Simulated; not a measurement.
# Ta2Cd2O7 (Fd-3m): the host for defect calculations, part 3 of 4

Before any defect goes in: Ta2Cd2O7 (Fd-3m) at rest, and how it screens a charge.

Plane-wave PAW DFT, r2SCAN; relaxation of the host's cell and atoms; PAW set soft_1 (the session's first sound run).

So far, mean electronic dielectric tensor: step 3 (dielectric tensors of the host) 5.82.

## 6. Defect free supercell relaxed from its symmetric sites

This cell, the one that will hold the defects, is built from the relaxed host. Its coarser k-points can move the atoms a little, so it is relaxed from the symmetric sites, as the reference for the test of stability.

This step: plane-wave PAW DFT, r2SCAN; relaxation of the defect-free supercell from its symmetric sites; PAW set soft_1.

Input file pristine.symmetric/input.yaml:

```yaml
crystal:
  lattice:
    - [0.0, 5.1953687536, 5.1953687536]
    - [5.1953687536, 0.0, 5.1953687536]
    - [5.1953687536, 5.1953687536, 0.0]
  atoms:
    - { symbol: Ta, position: [0.625, 0.625, 0.625] }
    - { symbol: Ta, position: [0.125, 0.625, 0.625] }
    - { symbol: Ta, position: [0.625, 0.625, 0.125] }
    - { symbol: Ta, position: [0.625, 0.125, 0.625] }
    - { symbol: Cd, position: [0.125, 0.125, 0.125] }
    - { symbol: Cd, position: [0.625, 0.125, 0.125] }
    - { symbol: Cd, position: [0.125, 0.125, 0.625] }
    - { symbol: Cd, position: [0.125, 0.625, 0.125] }
    - { symbol: O, position: [0.5571375049, 0.5571375049, 0.9428624951] }
    - { symbol: O, position: [0.3071375049, 0.3071375049, 0.6928624951] }
    - { symbol: O, position: [0.9428624951, 0.5571375049, 0.9428624951] }
    - { symbol: O, position: [0.9428624951, 0.5571375049, 0.5571375049] }
    - { symbol: O, position: [0.5571375049, 0.9428624951, 0.9428624951] }
    - { symbol: O, position: [0.5571375049, 0.9428624951, 0.5571375049] }
    - { symbol: O, position: [0.3071375049, 0.6928624951, 0.3071375049] }
    - { symbol: O, position: [0.6928624951, 0.3071375049, 0.6928624951] }
    - { symbol: O, position: [0.25, 0.25, 0.25] }
    - { symbol: O, position: [0.0, 0.0, 0.0] }
    - { symbol: O, position: [0.9428624951, 0.9428624951, 0.5571375049] }
    - { symbol: O, position: [0.6928624951, 0.3071375049, 0.3071375049] }
    - { symbol: O, position: [0.3071375049, 0.6928624951, 0.6928624951] }
    - { symbol: O, position: [0.6928624951, 0.6928624951, 0.3071375049] }
basis:
  ecutwfc: 500
  xc_grid: 2
hamiltonian:
  xc: r2scan
  pseudopotentials: { kind: paw, paw: { folder: soft_1 } }
kpoints:
  mp_grid: { grid: [1, 1, 1], shift: [0.25, 0.25, 0.25] }
scf:
  occupations: { method: fermi_dirac, width: 0.01 }
  max_iter: 80
output:
  forces: true
relax:
  f_tol: 0.01
  max_steps: 60
  escape_saddle: false
checkpoint:
  write: "../pristine.symmetric.run"
  compress: false
  write_wavefunctions: false
  write_every: 100000
```

The run is started by

```bash
> dft run input.yaml --threads 8 --pin off --max-ram 15073MiB --backend cpu --events-out ev --progress --plain --runs-dir out
```

Numbers of over 12 decimals in the logs are rounded to 6 here.

What it wrote:

```text
[...]
Crystal: 22 atoms, lattice volume = 280.465 Å³
Basis set: ecut = 500 eV, 7119 PW (Γ), exchange–correlation on 108×108×108 points (8 copies of the dense FFT grid, shifted against one another)
Bands: 130, of which v1, the nominal top of the filled ones, is band 108 counted from 1 (107 counted from 0)
Symmetry: 12 space group operations
k-points: 1
[...]
SCF iter   1: F=—  HF=-80834.563871 eV  |F-HF|=—  |Δ(HF+E_count)|=         —  Δρ=8.65e-2  dr2=1.86e1  dr2_τ=1.68e0  ethr=3.10e-3  ⟨swp⟩=5.0  Hψ=419  notcnv=0  defer=5
[...]
SCF iter  10: F=-80831.617701 eV  HF=-80831.617701 eV  |F-HF|=3.95e-7  |Δ(HF+E_count)|=   2.26e-7  Δρ=1.64e-5  dr2=6.31e-7  dr2_τ=7.31e-8  ethr=1.16e-9  ⟨swp⟩=4.0  Hψ=415  notcnv=0
SCF 1 converged in 10 iterations: F = -80831.617701 eV  dr2 = 6.31e-7
[...]
relax step   1: F+E_penalty+E_count = -80831.61770087 eV  Δ(F+E_penalty+E_count) = +0.000e0 eV  max|allowed force component| = 1.669e-1 eV/Å  Δτ_max = 0.0000 Å  (10 SCF iters, dr2 threshold 2.50e-6 eV, accepted)
[...]
relax step   2: F+E_penalty+E_count = -80831.64324943 eV  Δ(F+E_penalty+E_count) = -2.555e-2 eV  max|allowed force component| = 6.910e-2 eV/Å  Δτ_max = 0.0191 Å  (6 SCF iters, dr2 threshold 1.74e-6 eV, accepted)
relax step   3: F+E_penalty+E_count = -80831.64839230 eV  Δ(F+E_penalty+E_count) = -5.143e-3 eV  max|allowed force component| = 5.244e-2 eV/Å  Δτ_max = 0.0165 Å  (7 SCF iters, dr2 threshold 2.98e-7 eV, accepted)
relax step   4: F+E_penalty+E_count = -80831.64863371 eV  Δ(F+E_penalty+E_count) = -2.414e-4 eV  max|allowed force component| = 4.091e-2 eV/Å  Δτ_max = 0.0026 Å  (5 SCF iters, dr2 threshold 4.72e-7 eV, accepted)
relax step   5: F+E_penalty+E_count = -80831.64818748 eV  Δ(F+E_penalty+E_count) = +4.462e-4 eV  max|allowed force component| = 2.771e-2 eV/Å  Δτ_max = 0.0046 Å  (5 SCF iters, dr2 threshold 9.63e-7 eV, rejected (line search))
SCF iter   1: F=—  HF=-80831.648771 eV  |F-HF|=—  |Δ(HF+E_count)|=         —  Δρ=3.30e-4  dr2=1.98e-4  dr2_τ=6.59e-3  ethr=1.40e-6  ⟨swp⟩=3.0  Hψ=241  notcnv=0  defer=8
[...]
SCF iter   6: F=-80831.648828 eV  HF=-80831.648828 eV  |F-HF|=1.84e-8  |Δ(HF+E_count)|=   2.48e-7  Δρ=4.03e-6  dr2=3.33e-8  dr2_τ=3.52e-9  ethr=4.63e-11  ⟨swp⟩=2.0  Hψ=430  notcnv=0
SCF 6 converged in 6 iterations: F = -80831.648828 eV  dr2 = 3.33e-8
relax step   6: F+E_penalty+E_count = -80831.64882753 eV  Δ(F+E_penalty+E_count) = -1.938e-4 eV  max|allowed force component| = 4.128e-3 eV/Å  Δτ_max = 0.0013 Å  (6 SCF iters, accepted)
[...]
SCF iter   2: F=-80831.648828 eV  HF=-80831.648828 eV  |F-HF|=9.90e-10  |Δ(HF+E_count)|=   2.55e-9  Δρ=1.51e-6  dr2=5.42e-9  dr2_τ=1.08e-9  ethr=1.54e-11  ⟨swp⟩=3.0  Hψ=307  notcnv=0
SCF 7 converged in 2 iterations: F = -80831.648828 eV  dr2 = 5.42e-9
SCF converged after 2 iterations
Free energy (F): -80831.648828 eV
[...]
Internal energy: -80831.648828 eV  (E = F + TS)
E sigma→0 (E₀):  -80831.648828 eV
Fermi energy:    10.727921 eV
[...]
--- Forces (eV/Å), atoms counted from 1 ---
  atom   1  Ta     0.00000000     0.00000000     0.00000000
  atom   2  Ta     0.00000000     0.00000000     0.00000000
  atom   3  Ta     0.00000000    -0.00000000     0.00000000
  atom   4  Ta     0.00000000     0.00000000    -0.00000000
  atom   5  Cd     0.00000000     0.00000000     0.00000000
  atom   6  Cd     0.00000000     0.00000000    -0.00000000
  atom   7  Cd     0.00000000    -0.00000000     0.00000000
  atom   8  Cd     0.00000000    -0.00000000     0.00000000
  atom   9  O      0.00412640     0.00412640    -0.00299664
  atom  10  O     -0.00351718    -0.00351718     0.00215316
  atom  11  O      0.00351718    -0.00215316     0.00351718
  atom  12  O     -0.00299664     0.00412640     0.00412640
  atom  13  O     -0.00215316     0.00351718     0.00351718
  atom  14  O      0.00412640    -0.00299664     0.00412640
  atom  15  O     -0.00351718     0.00215316    -0.00351718
  atom  16  O     -0.00412640     0.00299664    -0.00412640
  atom  17  O      0.00241340     0.00241340     0.00241340
  atom  18  O     -0.00241340    -0.00241340    -0.00241340
  atom  19  O      0.00351718     0.00351718    -0.00215316
  atom  20  O      0.00215316    -0.00351718    -0.00351718
  atom  21  O      0.00299664    -0.00412640    -0.00412640
  atom  22  O     -0.00412640    -0.00412640     0.00299664
  max |Σ_I F_I| component: 3.90e-18 eV/Å
--- Relaxed structure (6 steps of the walk, 5 accepted, 0 SCFs on fresh bases) ---
  F+E_penalty+E_count = -80831.64882753 eV   max|allowed force component| = 4.128e-3 eV/Å
  atoms:
    - { symbol: Ta, position: [0.625, 0.625, 0.625] }
    - { symbol: Ta, position: [0.125, 0.625, 0.625] }
    - { symbol: Ta, position: [0.625, 0.625, 0.125] }
    - { symbol: Ta, position: [0.625, 0.125, 0.625] }
    - { symbol: Cd, position: [0.125, 0.125, 0.125] }
    - { symbol: Cd, position: [0.625, 0.125, 0.125] }
    - { symbol: Cd, position: [0.125, 0.125, 0.625] }
    - { symbol: Cd, position: [0.125, 0.625, 0.125] }
    - { symbol: O, position: [0.559627, 0.559627, 0.940861] }
    - { symbol: O, position: [0.304656, 0.304656, 0.692520] }
    - { symbol: O, position: [0.945344, 0.557480, 0.945344] }
    - { symbol: O, position: [0.940861, 0.559627, 0.559627] }
    - { symbol: O, position: [0.557480, 0.945344, 0.945344] }
    - { symbol: O, position: [0.559627, 0.940861, 0.559627] }
    - { symbol: O, position: [0.304656, 0.692520, 0.304656] }
    - { symbol: O, position: [0.690373, 0.309139, 0.690373] }
    - { symbol: O, position: [0.250287, 0.250287, 0.250287] }
    - { symbol: O, position: [-0.000287, -0.000287, -0.000287] }
    - { symbol: O, position: [0.945344, 0.945344, 0.557480] }
    - { symbol: O, position: [0.692520, 0.304656, 0.304656] }
    - { symbol: O, position: [0.309139, 0.690373, 0.690373] }
    - { symbol: O, position: [0.690373, 0.690373, 0.309139] }
```

Wall time 6.6 s (8 threads of Arm Neoverse V1, shared host); peak memory 0.73 GiB; 42 s of CPU time.

Step by step:

```csv
step,energy less that of the first step (eV),largest force component (eV/Å)
1,0.0000,0.1669
2,-0.0255,0.0691
3,-0.0307,0.0524
4,-0.0309,0.0409
5,-0.0305,0.0277
6,-0.0311,0.0041
```

Relaxation step 5 was tried and not accepted.

Forces are held to the 12 operations that the run works with; a distortion that breaks them can't arise in this run.

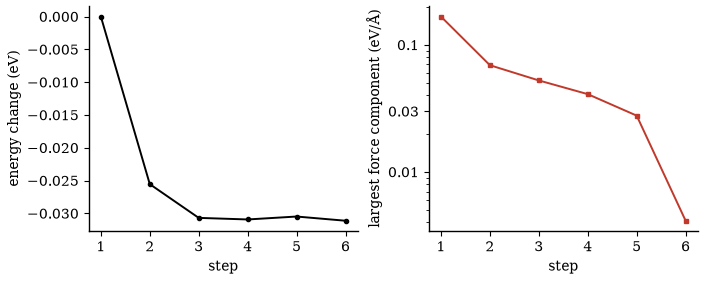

Energy and largest force along the relaxation.

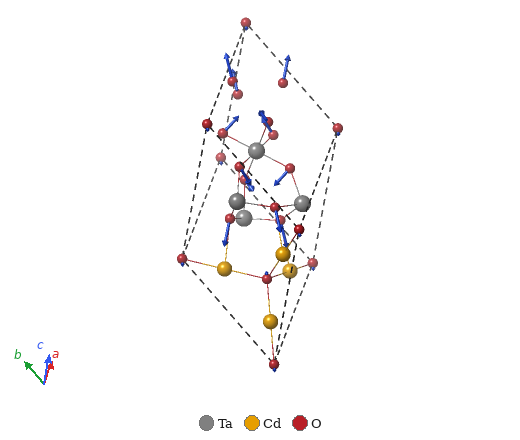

Displacements in the relaxation, exaggerated; the longest in the cell stands for 0.03 Å. Bonds to atoms that aren't drawn are left out. Some periodic images of atoms are drawn too.

The atoms that moved most (Å):

```csv
atom,dx,dy,dz,length
O20,-0.026,-0.015,-0.015,0.033
O15,-0.015,-0.026,-0.015,0.033
O10,-0.015,-0.015,-0.026,0.033
O11,0.015,0.026,0.015,0.033
O19,0.015,0.015,0.026,0.033
O13,0.026,0.015,0.015,0.033
O22,-0.003,-0.003,-0.026,0.026
O9,0.003,0.003,0.026,0.026
```

Final coordinates:

```xyz
22
Lattice="0.0000 5.1954 5.1954 5.1954 0.0000 5.1954 5.1954 5.1954 0.0000" Properties=species:S:1:pos:R:3 pbc="T T T"
Ta    6.4942    6.4942    6.4942
Ta    6.4942    3.8965    3.8965
Ta    3.8965    3.8965    6.4942
Ta    3.8965    6.4942    3.8965
Cd    1.2988    1.2988    1.2988
Cd    1.2988    3.8965    3.8965
Cd    3.8965    3.8965    1.2988
Cd    3.8965    1.2988    3.8965
O     7.7956    7.7956    5.8149
O     5.1807    5.1807    3.1656
O     7.8077    9.8228    7.8077
O     5.8149    7.7956    7.7956
O     9.8228    7.8077    7.8077
O     7.7956    5.8149    7.7956
O     5.1807    3.1656    5.1807
O     5.1928    7.1735    5.1928
O     2.6007    2.6007    2.6007
O    -0.0030   -0.0030   -0.0030
O     7.8077    7.8077    9.8228
O     3.1656    5.1807    5.1807
O     7.1735    5.1928    5.1928
O     5.1928    5.1928    7.1735
```

The relaxation ends 1.4 meV an atom lower, with a largest force component of 0.0041 eV/Å.

(Part 3 of 4 ends here.)

[Logs are printed without paths, hosts, clocks, repeated set-up lines and the standing remarks that a program may print on its own settings, such as how far it seeks lower states.]

[Hosts, paths, dates, database ids (printed as entryN), source tags and the programs' standing remarks are cut or masked in the printed files.]

[Runs of the host that timed out are not shown.]

[For some hosts the program warned that the k-mesh of the response run may be too coarse for force constants and the static dielectric constant; such warnings are not always shown.]
